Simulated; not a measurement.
# C₂H₁₀BNSi: a spread of methods and bases, part 2 of 2

Gaussian basis; the settings change from run to run.

### 8 revPBE0/def2-TZVPD

Options: a point charge of 0.50 e beside it, D3(BJ) dispersion.

in.yaml

```yaml
crystal:
  periodic: [false, false, false]
  atoms:
    - {symbol: B, position_ang: [0.978524, 1.611722, -0.041399]}
    - {symbol: N, position_ang: [0.565407, 0.284719, 0.089125]}
    - {symbol: Si, position_ang: [0.914503, -0.671648, 1.511912]}
    - {symbol: C, position_ang: [-0.178188, -0.383103, -0.984293]}
    - {symbol: C, position_ang: [-1.680350, -0.268367, -0.809146]}
    - {symbol: H, position_ang: [0.741767, 2.198866, -1.061234]}
    - {symbol: H, position_ang: [1.563305, 2.140079, 0.859841]}
    - {symbol: H, position_ang: [1.755940, -1.836817, 1.124765]}
    - {symbol: H, position_ang: [1.615980, 0.173031, 2.503249]}
    - {symbol: H, position_ang: [-0.343278, -1.210704, 2.096914]}
    - {symbol: H, position_ang: [0.121949, 0.061811, -1.935809]}
    - {symbol: H, position_ang: [0.113845, -1.439433, -1.024308]}
    - {symbol: H, position_ang: [-2.201799, -0.788664, -1.616110]}
    - {symbol: H, position_ang: [-2.004559, -0.702810, 0.139163]}
    - {symbol: H, position_ang: [-1.984845, 0.780417, -0.823171]}
basis:
  gaussian: {orbitals: def2-TZVPD, point_charges: [{charge: 0.50, position_ang: [6.752, 0.400, -0.126]}]}
hamiltonian: {xc: {name: revPBE0}, dispersion: d3bj}
```

On the command line:

```sh
$ dft run in.yaml --threads 4 --pin off --events-out ev --progress --plain --max-ram 10444MiB
```

Log:

```text
Functional definition: revPBE0
  name "revPBE0"
  cite "Zhang & Yang, Phys. Rev. Lett. 80, 890 (1998) doi:10.1103/PhysRevLett.80.890"
  cite "Adamo & Barone, J. Chem. Phys. 110, 6158 (1999) doi:10.1063/1.478522"
  cite "Perdew, Burke & Ernzerhof, Phys. Rev. Lett. 77, 3865 (1996) doi:10.1103/PhysRevLett.77.3865"
  parameter a = 0.25
  parameter kappa = 1.245
  parameter beta = 0.06672455060314922
  exchange = (1 - a)*pbe_x(kappa = kappa, mu = beta*pi^2/3) + a*exact_x
  correlation = pbe_c(beta = beta)
1498 factors; their error is unknown
mean field evaluation 1: about -12272.0413 eV, gradient 6.2e1 eV
mean field evaluation 2: about -12261.1523 eV, gradient 9.0e1 eV
mean field evaluation 4: about -12280.6004 eV, gradient 5.0e0 eV
mean field evaluation 8: about -12280.6526 eV, gradient 6.5e-2 eV
mean field evaluation 16: about -12280.6375 eV, gradient 3.4e-5 eV
mean field -12280.63748840 eV, -451.3051035835 hartree, gradient 3.4e-5 eV, S^2 0.000000; 0 other end points of the search recorded, 0 dependent functions left out
reference -12280.63754323 eV, -451.3051055986 hartree; 24, 24 occupied and 257, 257 virtual orbitals, 1498 factors
Total energy: -12281.35869821 eV, -451.3316075552 hartree
```

Run time: 7 s. Hardware: 4 threads of Arm Neoverse N1, shared host; peak memory 0.61 GiB.

### 9 rPW86-PBE/def2-TZVPP

Options: the search for lower states set to full.

Edit in.yaml of step 8 so:

```diff
@@ -19,3 +19,5 @@
 basis:
-  gaussian: {orbitals: def2-TZVPD, point_charges: [{charge: 0.50, position_ang: [6.752, 0.400, -0.126]}]}
-hamiltonian: {xc: {name: revPBE0}, dispersion: d3bj}
+  gaussian: {orbitals: def2-TZVPP}
+hamiltonian: {xc: {name: rPW86-PBE}}
+scf: {lower_state_search: full}
+output: {forces: true}
```

The command is unchanged.

Log:

```text
Functional definition: rPW86-PBE
  name "rPW86-PBE"
  cite "Murray, Lee & Langreth, J. Chem. Theory Comput. 5, 2754 (2009) doi:10.1021/ct900365q"
  cite "Perdew, Burke & Ernzerhof, Phys. Rev. Lett. 77, 3865 (1996) doi:10.1103/PhysRevLett.77.3865"
  parent pbe
  exchange = rpw86_x
  correlation = pbe_c
1562 factors; their error is unknown
mean field evaluation 1: about -12286.1724 eV, gradient 8.5e1 eV
mean field evaluation 2: about -12232.1858 eV, gradient 1.6e2 eV
mean field evaluation 4: about -12301.8872 eV, gradient 1.7e1 eV
mean field evaluation 8: about -12302.5188 eV, gradient 3.2e-1 eV
mean field evaluation 16: about -12302.4737 eV, gradient 6.9e-4 eV
mean field -12302.47366885 eV, -452.1075684142 hartree, gradient 4.4e-5 eV, S^2 0.000000; 0 other end points of the search recorded, 0 dependent functions left out
the calculation of the forces begins
reference -12302.47380764 eV, -452.1075735146 hartree; 24, 24 occupied and 282, 282 virtual orbitals, 1562 factors
Total energy: -12302.47380764 eV, -452.1075735146 hartree
Atom 0 at     0.978524     1.611722    -0.041399 Å, force     0.137267     0.415554    -0.030084 eV/Å
Atom 1 at     0.565407     0.284719     0.089125 Å, force     0.118473     0.178070     0.049204 eV/Å
Atom 2 at     0.914503    -0.671648     1.511912 Å, force     0.114383    -0.247817     0.409591 eV/Å
Atom 3 at    -0.178188    -0.383103    -0.984293 Å, force    -0.001332    -0.222931    -0.358181 eV/Å
Atom 4 at    -1.680350    -0.268367    -0.809146 Å, force    -0.265454    -0.001314    -0.004477 eV/Å
Atom 5 at     0.741767     2.198866    -1.061234 Å, force     0.014244     0.004727     0.019279 eV/Å
Atom 6 at     1.563305     2.140079     0.859841 Å, force    -0.010654     0.004485    -0.026129 eV/Å
Atom 7 at     1.755940    -1.836817     1.124765 Å, force     0.034787    -0.048060    -0.007704 eV/Å
Atom 8 at     1.615980     0.173031     2.503249 Å, force     0.022568     0.016981     0.039808 eV/Å
Atom 9 at    -0.343278    -1.210704     2.096914 Å, force    -0.044943    -0.026267     0.032035 eV/Å
Atom 10 at     0.121949     0.061811    -1.935809 Å, force     0.030472     0.032220    -0.108478 eV/Å
Atom 11 at     0.113845    -1.439433    -1.024308 Å, force     0.028885    -0.113702    -0.026098 eV/Å
Atom 12 at    -2.201799    -0.788664    -1.616110 Å, force    -0.073166    -0.049390    -0.074814 eV/Å
Atom 13 at    -2.004559    -0.702810     0.139163 Å, force    -0.056143    -0.042847     0.089331 eV/Å
Atom 14 at    -1.984845     0.780417    -0.823171 Å, force    -0.049388     0.100291    -0.003284 eV/Å
Dipole moment:    -0.170393    -0.273467    -0.095972 e Å
```

Run time: 14 s. Hardware: 4 threads of Arm Neoverse N1, shared host; peak memory 0.5 GiB.

Largest force 0.492 eV/Å, dipole 1.61 D.

### 10 PBE/def2-SVP

Options: D3(BJ) dispersion.

Edit in.yaml of step 9 so:

```diff
@@ -19,5 +19,3 @@
 basis:
-  gaussian: {orbitals: def2-TZVPP}
-hamiltonian: {xc: {name: rPW86-PBE}}
-scf: {lower_state_search: full}
-output: {forces: true}
+  gaussian: {orbitals: def2-SVP}
+hamiltonian: {xc: {name: PBE}, dispersion: d3bj}
```

Launched as before.

Log:

```text
Functional definition: PBE
  name "PBE"
  cite "Perdew, Burke & Ernzerhof, Phys. Rev. Lett. 77, 3865 (1996) doi:10.1103/PhysRevLett.77.3865"
  parent pbe
  parameter kappa = 0.804
  parameter beta = 0.06672455060314922
  exchange = pbe_x(kappa = kappa, mu = beta*pi^2/3)
  correlation = pbe_c(beta = beta)
1418 factors; their error is unknown
mean field evaluation 1: about -12254.9727 eV, gradient 6.5e1 eV
mean field evaluation 2: about -12227.6900 eV, gradient 1.2e2 eV
mean field evaluation 4: about -12265.5721 eV, gradient 8.6e0 eV
mean field evaluation 8: about -12265.7371 eV, gradient 1.3e-1 eV
mean field evaluation 16: about -12265.6579 eV, gradient 3.1e-4 eV
mean field -12265.65794538 eV, -450.7546155311 hartree, gradient 2.9e-5 eV, S^2 0.000000; 0 other end points of the search recorded, 0 dependent functions left out
reference -12265.65798592 eV, -450.7546170208 hartree; 24, 24 occupied and 100, 100 virtual orbitals, 1418 factors
Total energy: -12265.99416065 eV, -450.7669712145 hartree
```

It took 1.9 s on 4 threads of Arm Neoverse N1, shared host.

### 11 The runs in one table

| level | charge | multiplicity | geometry | functions | energy (eV) | time |
| --- | --- | --- | --- | --- | --- | --- |
| PBE/def2-TZVPP | 0 | 1 | shaken | 306 | -12269.721 | 8 s |
| revPBE0/def2-TZVPD | 0 | 1 | relaxed | 281 | -12297.118 | 7 s |
| wB97X-V/def2-TZVPD | 0 | 1 | scaled | 281 | -12278.648 | 2 min |
| wB97X/6-31G* | 0 | 1 | relaxed | 99 | -12280.349 | 6.5 s |
| B3LYP/def2-SVP | 0 | 1 | relaxed, point charge | 124 | -12277.377 | 3.4 s |
| wB97X-V/def2-mTZVPP | 1 | 2 | relaxed | 158 | -12271.289 | 37 s |
| revPBE0/def2-TZVPD | 0 | 1 | relaxed, point charge | 281 | -12281.359 | 7 s |
| rPW86-PBE/def2-TZVPP | 0 | 1 | relaxed | 306 | -12302.474 | 14 s |
| PBE/def2-SVP | 0 | 1 | relaxed | 124 | -12265.994 | 1.9 s |

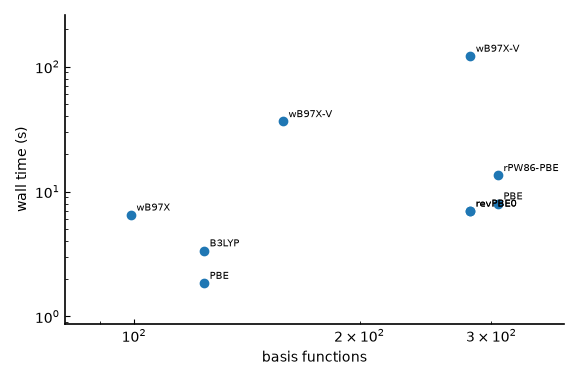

Wall time against the number of basis functions (shared host).

### 12 Results

The summary covers parts 1 to 2.

| quantity | value |
| --- | --- |
| runs | 9 |
| quickest | PBE/def2-SVP, 1.9 s |
| slowest | wB97X-V/def2-TZVPD, 2 min |
| spread of total energies, same state and geometry | 36.5 eV |
| dipole, same state and geometry | 1.51 to 1.61 D |

In words: Run time spans a factor of 66, from PBE/def2-SVP to wB97X-V/def2-TZVPD. The jobs differ in tasks and options as well as level. The totals spread over 36 eV; they can't be compared across methods or bases. Some of these runs are scalar-relativistic and others not, which shifts the totals of all-electron atoms past neon by eV; core potentials, where a basis has them, take the core out of the total altogether. At the PBE0-D4/def2-TZVP geometry and in the same state, runs without warnings or point charges leave forces up to 0.49 eV/Å (rPW86-PBE/def2-TZVPP), against 4.1 eV/Å where the atoms were moved.
